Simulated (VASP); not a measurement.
# PrSF: which moments are parallel?

PrSF (space group P4/nmm, No. 129). Collinear spins, LDA+U in VASP. Red arrows stand for moments up, blue ones for moments down; the arrows' direction in space is only a way to draw them. Other atoms are drawn small. Thin lines mark a cell that repeats in the calculation.

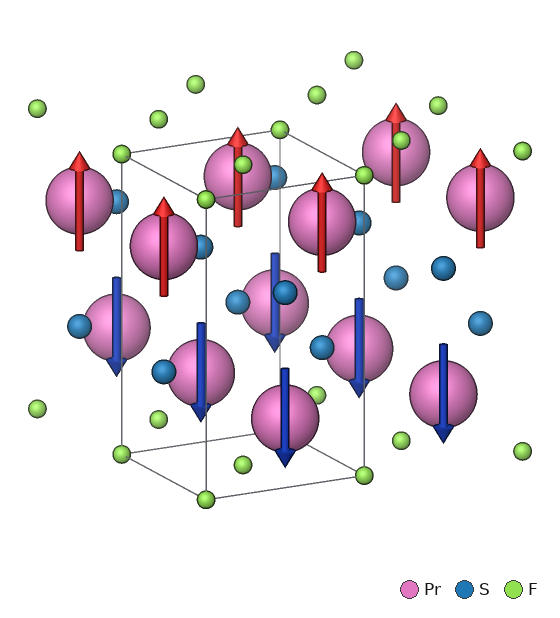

The Pr atoms carry 1.93 μB each, as VASP attributes them to the atoms. Counted once each, as many moments point up as down, so the order is antiferromagnetic; the picture shows some atoms more than once. Seen from any one Pr atom, all four Pr at 3.96 Å are parallel; all four Pr at 4.25 Å are antiparallel; all four Pr at 4.67 Å are antiparallel. Whether this order is the lowest in energy takes runs of other orders to tell.

The run (VASP, SCF, LDA+U, spin-polarised, PrSF, 6 atoms, k-mesh 4×4×3, cutoff 480 eV) took 64 s on 2 MPI ranks of Intel Xeon 6975P-C (Granite Rapids), shared host.
